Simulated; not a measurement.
## Electronic structure of MgBr$_{2}$ in real space

```cif
data_structure
_symmetry_space_group_name_H-M 'P 1'
_symmetry_Int_Tables_number 1
_cell_length_a 3.7022
_cell_length_b 3.7022
_cell_length_c 5.8481
_cell_angle_alpha 90.000
_cell_angle_beta 90.000
_cell_angle_gamma 120.000
_cell_volume 69.42
loop_
_atom_site_label
_atom_site_type_symbol
_atom_site_fract_x
_atom_site_fract_y
_atom_site_fract_z
_atom_site_occupancy
Mg1 Mg 0.00000 0.00000 0.00000 1
Br1 Br 0.33333 0.66667 0.25755 1
Br2 Br 0.66667 0.33333 0.74245 1
```

Space group P-3m1; computed pressure about 4 GPa in this cell.

The calculation used an electronic-structure code, DFT, PBEsol, PAW with the program's default frozen-core files, scalar-relativistic; relaxation of cell and atoms.

The density is the valence pseudo-density of a PAW calculation; it isn't the true density close to the nuclei.

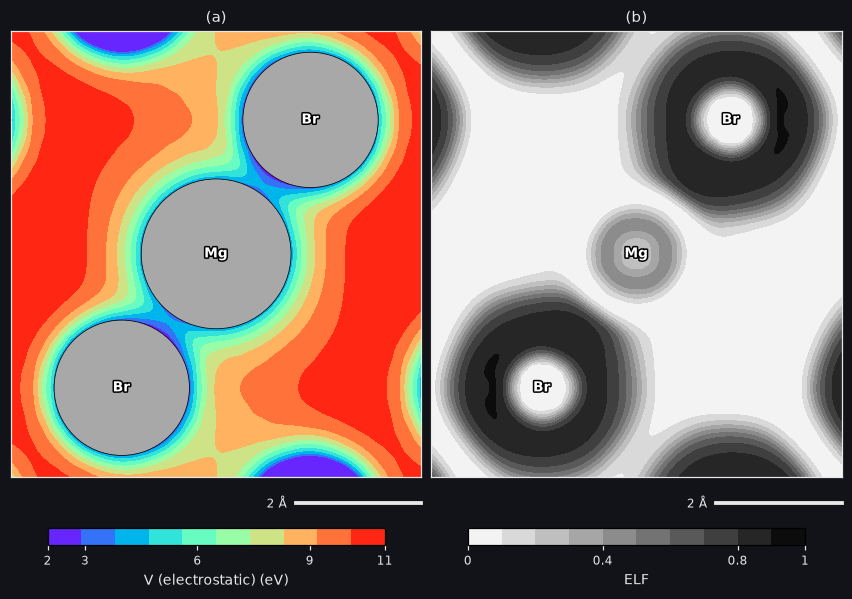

Figure 1. (a) electrostatic potential (local pseudopotential plus Hartree) felt by an electron; (b) electron localisation function on the (110) plane of the conventional cell. Grey discs cover the atomic cores in the potential map.

Read the bonding off the picture.

Answer. The plane passes through Mg and Br nuclei. Mg–Br (2.61 Å): the ELF is about 0.75 at the midpoint (an ionic contact with no shared pair). Outside the cores the potential energy rises away from the atoms and is highest about 2.5 Å from the nearest atoms; its zero is arbitrary.

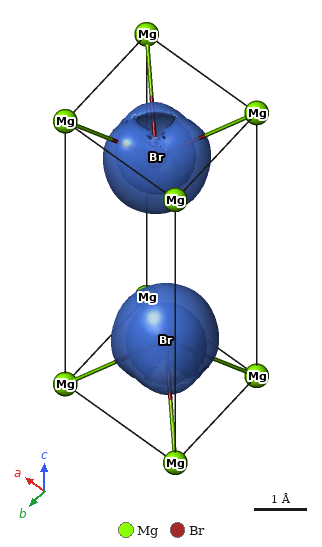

Figure 2. Isosurface of the electron localisation function at 0.85 (blue), seen at an oblique angle. Only the valence region is drawn (cores and ρ < 0.01 e/Å³ removed). Sticks mark near contacts.

Identify the bonds, lone pairs and shells in this picture.

Answer. At this value the surface marks out two regions wrapped around Br (the valence shell of each), counted in one cell of 3 atoms. Any copies at cell faces, edges or corners count once.

Metal or insulator at this level of theory?

Answer. It is gapped, with a Kohn–Sham gap of 4.3 eV on the k-point mesh (the band edges may lie off the mesh, which would make the gap smaller).

Run time: the PBEsol relaxation behind this (3 atoms in its input) needed 18 s of wall time on one thread of Arm Neoverse V1, with a peak memory of 0.35 GiB. The command was `dft run input.yaml --threads 1 --pin off --max-ram 3072MiB --backend cpu --events-out ev --progress --plain --runs-dir out`. The host was shared, and the program was a development build.
